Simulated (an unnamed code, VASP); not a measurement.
# LiBr in two plane-wave programs, part 2 of 2

Aim: how closely do two programs agree when they are given the same cell, functional and k mesh?

VASP 6.6.1 and the unnamed code.

So far: The starting structure; VASP: band structure, PBE0.

### 3. The unnamed code: band structure, PBE0

Level of this step: the unnamed code beside VASP: Kohn-Sham DFT, plane waves, PBE0 (unnamed code).

The unnamed code runs on its default PAW (the set named soft_2) files.

The same cell, functional, mesh and smearing now go to the unnamed code, which takes its cutoff from its data sets.

Contents of input.yaml:

```yaml
crystal:
  lattice:
    - [0.0, 2.75065, 2.75065]
    - [2.75065, 0.0, 2.75065]
    - [2.75065, 2.75065, 0.0]
  atoms:
    - { symbol: Br, position: [0.5, 0.5, 0.5] }
    - { symbol: Li, position: [0.0, 0.0, 0.0] }
hamiltonian:
  xc: pbe0
  pseudopotentials: { kind: paw }
kpoints:
  mp_grid: { grid: [5, 5, 5] }
  band_path:
    path:
      - [0.0, 0.0, 0.0]
      - [0.5, 0.0, 0.5]
      - [0.5, 0.22222, 0.72222]
      - [0.40278, 0.34722, 0.75]
      - [0.125, 0.125, 0.25]
      - [0.08333, 0.08333, 0.16667]
      - [0.27778, 0.27778, 0.27778]
      - [0.55556, 0.38889, 0.55556]
      - [0.58333, 0.25, 0.66667]
      - [0.5, 0.30556, 0.69444]
      - [0.48611, 0.48611, 0.52778]
      - [0.625, 0.25, 0.625]
      - [0.5, 0.0, 0.5]
    npoints: 1
scf:
  occupations: { method: gaussian, width: 0.03 }
  n_extra_bands: 7
output:
  forces: true
  stress: true
  eigenvalues: true
```

The run is started by

```
> dft run input.yaml --threads 4 --pin off --max-ram 9216MiB --backend cpu --events-out ev --progress --plain --runs-dir out
```

Numbers of over 12 decimals in the logs are rounded to 6 here.

Output:

```text
Warning: output.stress: scf.convergence.dr2_threshold = 1e-7 eV (the SCF's general default) is looser than the 2e-10 eV advised for a printed stress (1e-10 eV for each atom of the cell: 2). What an SCF threshold leaves in a stress goes as its square root, and in the free energy as the threshold itself, and one threshold admits the most on a small cell: [figures from the program's tests cut] Set scf.convergence.dr2_threshold to 2e-10 eV or tighter. The threshold is an SCF's pass mark: one that does not reach it within its budget of iterations ends unconverged, or closes short of it on a stop that the run arms, and scf.convergence.dr2_threshold's page says what that costs each kind of run
Warning: output.stress: scf.exx.energy_threshold = 1e-6 eV is looser than the 2e-8 eV advised for a stress under a hybrid functional (1e-8 eV for each atom of the cell: 2). Every SCF of the exchange loop can meet its threshold on dr2 while the loop round them stops early: no threshold on dr2 bounds what that leaves in the stress. Set scf.exx.energy_threshold to 2e-8 eV or tighter. The threshold is the loop's pass mark: a loop that does not reach it within its budget of cycles ends unconverged, and scf.exx.energy_threshold's page has the law
scf.n_extra_bands = 7 over 5 filled bands (N_el = 10.0): the run solves 12 bands
Engine: dft, aarch64-unknown-linux-gnu
Pseudopotentials: kind: paw
Pseudopotential: Br, paw, valence charge 7, recommended cutoff 420 eV (normal), Br.paw
Pseudopotential: Li, paw, valence charge 3, recommended cutoff 420 eV (normal), Li.paw
Functional definition: PBE0
  parameter a = 0.25
  parameter kappa = 0.804
  parameter beta = 0.066725
  exchange = (1 - a)*pbe_x(kappa = kappa, mu = beta*pi^2/3) + a*exact_x
  correlation = pbe_c(beta = beta)
Crystal: 2 atoms, lattice volume = 41.623 Å³
Basis set: ecut = 420 eV, 869 PW (Γ), exchange–correlation on 54×54×54 points (8 copies of the dense FFT grid, shifted against one another)
Bands: 12, of which v1, the nominal top of the filled ones, is band 5 counted from 1 (4 counted from 0)
Symmetry: 48 space group operations
Space group: Fm-3m (ITA 225), of the structure as read, at distance tolerance 3.5e-5 Å
k-points: 10 of 125
Non-local potential: Br, projectors of the file, l = 0: 2, l = 1: 2, l = 2: 2
Non-local potential: Li, projectors of the file, l = 0: 3, l = 1: 2, l = 2: 1
PAW form: soft (Blöchl's): semilocal exchange-correlation on the pseudo side does not see the compensation charge
PAW frozen core: Br, regenerated for the run's functional, and the local potential with it (the file was generated under x = pbe(κ = 0.804, μ = 0.219515), c = pbe(β = 0.066725))
PAW one-centre angular grid: Br, 110 points (default); XC on 64 Gauss nodes
PAW one-centre angular grid: Li, 110 points (default); XC on 64 Gauss nodes
Initial density: superposition of atomic densities (neutral atoms: chi_scale 0, normalization atom), corrected by the library's trained network
Initial wavefunctions: pseudopotential atomic-orbital guess
Functional: x = pbe(κ = 0.804, μ = 0.219515), c = pbe(β = 0.066725), warm-up for x = 0.75 pbe(κ = 0.804, μ = 0.219515) + 0.25 exact, c = pbe(β = 0.066725)
SCF iter   1: F=—  HF=-2990.953142 eV  |F-HF|=—  |Δ(HF+E_count)|=         —  Δρ=1.62e-3  dr2=1.63e-3  ethr=1.77e-3  ⟨swp⟩=2.0  Hψ=843  notcnv=0
preconditioner: auto → none  [insulator: Δε(μ)=4.914 eV  Ē_g=15.297 eV  σ=0.030 eV  W_gap=1.00  n_scr=8 (ndim 8)  ℏωp=16.3 eV  f_vac=0.000  D(μ)=0.00/eV (n_scr^D=0)]
iter 2 solved again at ethr=6.42e-8 eV; its pass at ethr=1.63e-5 eV (dr2=6.42e-6 eV) is discarded
SCF iter   2: F=-2990.952455 eV  HF=-2990.952466 eV  |F-HF|=1.12e-5  |Δ(HF+E_count)|=   6.76e-4  Δρ=1.44e-4  dr2=4.87e-6  ethr=6.42e-8  ⟨swp⟩=3.7  Hψ=473  notcnv=0
eigensolver tolerance schedule: the retry pair's looser diagonalisation over-reported the residual by 0.32 of it (diagonalisation noise at 0.32 of the residual, at the tolerance the schedule requests for it); recorded, not acted on — ethr = c·dr2/N_el stays at c = 1.0e-1
SCF 1 stopped early in 2 iterations: F = -2990.952455 eV  dr2 = 4.87e-6
  greatest PAW one-centre occupation: 1.000 electrons in one spin orbital (limit 2), on the Li atom at site 1 (counted from 0), in its partial waves of l = 0
Initial density: handed on by an earlier stage of this run
Initial wavefunctions: those handed on with the density
Functional: x = 0.75 pbe(κ = 0.804, μ = 0.219515) + 0.25 exact, c = pbe(β = 0.066725)
Frozen-core exchange: fock
SCF iter   1: F=—  HF=-2992.991782 eV  |F-HF|=—  |Δ(HF+E_count)|=         —  Δρ=3.06e-3  dr2=2.32e-3  ethr=4.87e-7  ⟨swp⟩=7.6  Hψ=634  notcnv=0
preconditioner: auto → none  [insulator: Δε(μ)=6.821 eV  Ē_g=17.853 eV  σ=0.030 eV  W_gap=1.00  n_scr=8 (ndim 8)  ℏωp=16.3 eV  f_vac=0.000  D(μ)=0.00/eV (n_scr^D=0)]
SCF iter   2: F=—  HF=-2992.990933 eV  |F-HF|=—  |Δ(HF+E_count)|=   8.48e-4  Δρ=1.44e-3  dr2=6.53e-4  ethr=4.87e-7  ⟨swp⟩=3.1  Hψ=221  notcnv=0
SCF iter   3: F=—  HF=-2992.990709 eV  |F-HF|=—  |Δ(HF+E_count)|=   2.24e-4  Δρ=6.73e-5  dr2=2.43e-4  ethr=4.87e-7  ⟨swp⟩=3.0  Hψ=225  notcnv=0
SCF iter   4: F=—  HF=-2992.992507 eV  |F-HF|=—  |Δ(HF+E_count)|=   1.80e-3  Δρ=2.48e-4  dr2=4.32e-5  ethr=2.19e-8  ⟨swp⟩=4.0  Hψ=344  notcnv=0
SCF iter   5: F=—  HF=-2992.992497 eV  |F-HF|=—  |Δ(HF+E_count)|=   1.05e-5  Δρ=4.76e-5  dr2=3.93e-6  ethr=2.19e-8  ⟨swp⟩=3.0  Hψ=221  notcnv=0
SCF iter   6: F=-2992.992520 eV  HF=-2992.992521 eV  |F-HF|=1.15e-6  |Δ(HF+E_count)|=   2.43e-5  Δρ=3.42e-5  dr2=9.54e-7  ethr=3.39e-9  ⟨swp⟩=4.0  Hψ=305  notcnv=0
SCF 2 stopped early in 6 iterations: F = -2992.992520 eV  dr2 = 9.54e-7
  greatest PAW one-centre occupation: 0.999 electrons in one spin orbital (limit 2), on the Li atom at site 1 (counted from 0), in its partial waves of l = 0
hybrid outer 1: dexx = +2.366e-3 eV, tail = 1.16e-5 eV
Frozen-core exchange: fock
SCF iter   1: F=—  HF=-2992.992818 eV  |F-HF|=—  |Δ(HF+E_count)|=         —  Δρ=4.12e-5  dr2=2.36e-7  ethr=5.80e-7  ⟨swp⟩=3.2  Hψ=285  notcnv=0
preconditioner: auto → none  [insulator: Δε(μ)=6.849 eV  Ē_g=17.849 eV  σ=0.030 eV  W_gap=1.00  n_scr=8 (ndim 8)  ℏωp=16.3 eV  f_vac=0.000  D(μ)=0.00/eV (n_scr^D=0)]
SCF iter   2: F=—  HF=-2992.992818 eV  |F-HF|=—  |Δ(HF+E_count)|=   7.88e-9  Δρ=9.84e-6  dr2=1.67e-8  ethr=2.32e-9  ⟨swp⟩=3.2  Hψ=203  notcnv=0
SCF iter   3: F=-2992.992818 eV  HF=-2992.992818 eV  |F-HF|=2.30e-10  |Δ(HF+E_count)|=   2.09e-9  Δρ=1.74e-6  dr2=6.20e-9  ethr=1.21e-10  ⟨swp⟩=3.1  Hψ=245  notcnv=0
SCF 3 converged in 3 iterations: F = -2992.992818 eV  dr2 = 6.20e-9
  Residual-converged pass: ⟨swp⟩=3.0  Hψ=192  notcnv=0  max |occ|·‖R‖ = 2.4e-6 eV (tolerance 2.4e-6 eV)  dr2=6.20e-9  dr2_onsite=1.00e-10  max |Δocc| = 0.0e0
hybrid outer 2: dexx = +1.767e-7 eV, tail = 1.79e-8 eV, Δε = 1.43e-3 eV (about 5.28e-5 eV left of the loop's levels)
NSCF: frozen V_eff on 13 k-points
hybrid SCF converged: 2 outer / 9 inner (+2 warm-up), last move |dexx| = 1.77e-7 eV, tail = 1.79e-8 eV
Stability not checked: this state was not tested for a lower state beside it, because the functional holds exact exchange (a hybrid, or Hartree-Fock), whose exchange loop this test does not read (fock_operator; see scf.lower_state_search)
Free energy (F): -2992.992818 eV
Frozen-core exchange: fock
Harris-Foulkes:  -2992.992818 eV  (|F-HF|=2.30e-10)
Internal energy: -2992.992818 eV  (E = F + TS)
E sigma→0 (E₀):  -2992.992818 eV
Fermi energy:    4.262103 eV
--- Per-component energies (eV) ---
  E_band       = -123.056584
  E_kinetic    = 155.333486
  E_local      = -311.472689  (includes V_loc(G=0)·N_el)
  E_nonlocal   = 36.761993
  E_hartree    = 80.052085
  E_xc         = -211.196226
  E_vxc        = -91.543702  (∫ρ·V_xc dr)
  E_exx        = -28.836211  (= α·E_x^exact, valence–valence)
  E_paw        = -2305.365099  (= ΣΔE_a)
  E_vpaw       = -14.567168  (= ΣTr[D̂ρ^β])
  E_aug_tail   = 0.000004  (compensation charges beyond the density's cutoff)
  E_ewald      = -407.925104
  E_core_change = -0.345057  (= ΣΔE_core)
  E_smearing   = -0.000000  (= −TS)
  E_closure    = -0.000000  (closes the sum)
  Σ components = -2992.992818   (vs F -2992.992818, Δ=0.00e0)
--- Forces (eV/Å), atoms counted from 1 ---
  atom   1  Br     0.00000000    -0.00000000     0.00000000
  atom   2  Li     0.00000000    -0.00000000     0.00000000
  max |Σ_I F_I| component: 1.60e-30 eV/Å
--- Stress (GPa, compression-positive) ---
       -0.437282      -0.000000      -0.000000
        0.000000      -0.437282       0.000000
       -0.000000       0.000000      -0.437282
  P = ⅓ Tr σ = -0.4373 GPa (-4.373 kbar)
--- Band table (eV; the first three rows and the last of 10) ---
  k-point 0: bands = [... 1 lower, -13.7851, 0.8374, 0.8374, 0.8374, 7.6867, 13.3939, 13.3939, 13.3939, ... 3 higher]
  k-point 1: bands = [... 1 lower, -13.6130, -0.4959, 0.7299, 0.7299, 8.6516, 12.4203, 12.5812, 12.5812, ... 3 higher]
  k-point 2: bands = [... 1 lower, -13.3072, -2.0890, 0.5720, 0.5720, 8.4614, 11.1643, 11.1643, 14.3061, ... 3 higher]
  k-point 9: bands = [... 1 lower, -13.0946, -1.7430, -1.0742, -0.1602, 10.5272, 11.2073, 11.6386, 13.5537, ... 3 higher]
```

Wall time 15 s (4 threads of Arm Neoverse V2, shared host); peak memory 0.65 GiB; 54 s of CPU time.

### 4. Comparison

Known differences besides the PAW data sets themselves: exact exchange at q = 0 is treated differently, which shows on coarse meshes; VASP keeps PBE cores, the unnamed code makes them for the functional; the cutoff is 420 eV in the unnamed code and 580 eV in VASP; VASP takes a coarser grid for exact exchange (PRECFOCK = Fast). Total energies have different zeros and are not compared.

The two programs side by side:

| quantity | unnamed code | VASP | difference |
| --- | --- | --- | --- |
| gap over the path points (eV) | 6.844 | 6.843 | 0.000 |

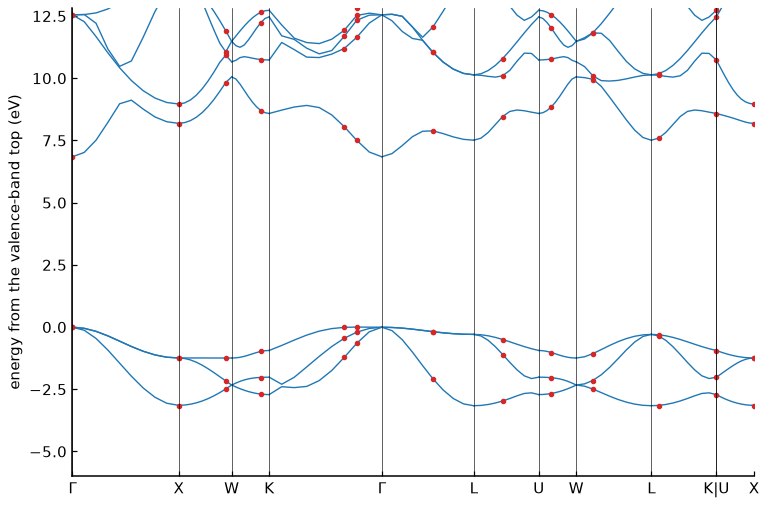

Bands from VASP (lines) and levels from the unnamed code (dots). Dots without a line are higher empty bands that the VASP plot leaves out.

Levels at points of the path, from each program's valence-band top (eV; 3 filled, then empty):

| k (reciprocal lattice) | unnamed code | VASP |
| --- | --- | --- |
| 0.000 0.000 0.000 | -0.01 -0.01 -0.01 6.84 12.55 12.55 | -0.01 -0.01 -0.01 6.84 12.55 12.55 |
| 0.500 0.000 0.500 | -3.15 -1.25 -1.25 8.16 8.96 13.88 | -3.15 -1.24 -1.24 8.19 8.97 13.88 |
| 0.500 0.222 0.722 | -2.49 -2.17 -1.25 9.81 10.93 11.06 | -2.49 -2.17 -1.24 9.83 10.93 11.06 |
| 0.403 0.347 0.750 | -2.70 -2.03 -0.98 8.69 10.74 12.24 | -2.69 -2.02 -0.98 8.70 10.75 12.24 |
| 0.125 0.125 0.250 | -1.22 -0.46 -0.01 8.06 11.19 11.69 | -1.22 -0.45 -0.01 8.05 11.20 11.69 |
| 0.083 0.083 0.167 | -0.65 -0.21 0.00 7.51 11.64 12.33 | -0.65 -0.20 0.00 7.50 11.65 12.33 |
| 0.278 0.278 0.278 | -2.08 -0.18 -0.18 7.89 11.04 11.04 | -2.08 -0.18 -0.18 7.89 11.04 11.04 |
| 0.556 0.389 0.556 | -2.98 -1.10 -0.50 8.46 10.09 10.79 | -2.97 -1.10 -0.50 8.46 10.10 10.79 |
| 0.583 0.250 0.667 | -2.67 -2.04 -1.03 8.83 10.76 12.02 | -2.67 -2.03 -1.02 8.85 10.78 12.02 |
| 0.500 0.306 0.694 | -2.50 -2.15 -1.07 9.94 10.10 11.82 | -2.49 -2.14 -1.07 9.96 10.09 11.82 |

Among the levels compared (up to four filled and three empty ones at each point), filled levels agree within 8 meV and empty ones within 26 meV.

### 5. Outcome

```yaml
difference_in_gap_over_the_path_points_band_structure_pbe0: 3.0e-4 eV
```

What this shows: The difference in gap over the path points is 3.0e-4 eV (band structure, PBE0), within the 0.08 eV picked in this series as the mark of a large difference. Differences of this kind measure data sets and numerical settings, not the functional's error against experiment.

[Lines on the potential files, build, host, timing and source positions are cut from VASP's logs without a mark.]

[Logs are printed without paths, hosts, clocks, repeated set-up lines and the standing remarks that a program may print on its own settings, such as how far it seeks lower states.]

[Hosts, paths, dates, database ids (printed as entryN), source tags and the programs' standing remarks are cut or masked in the printed files.]
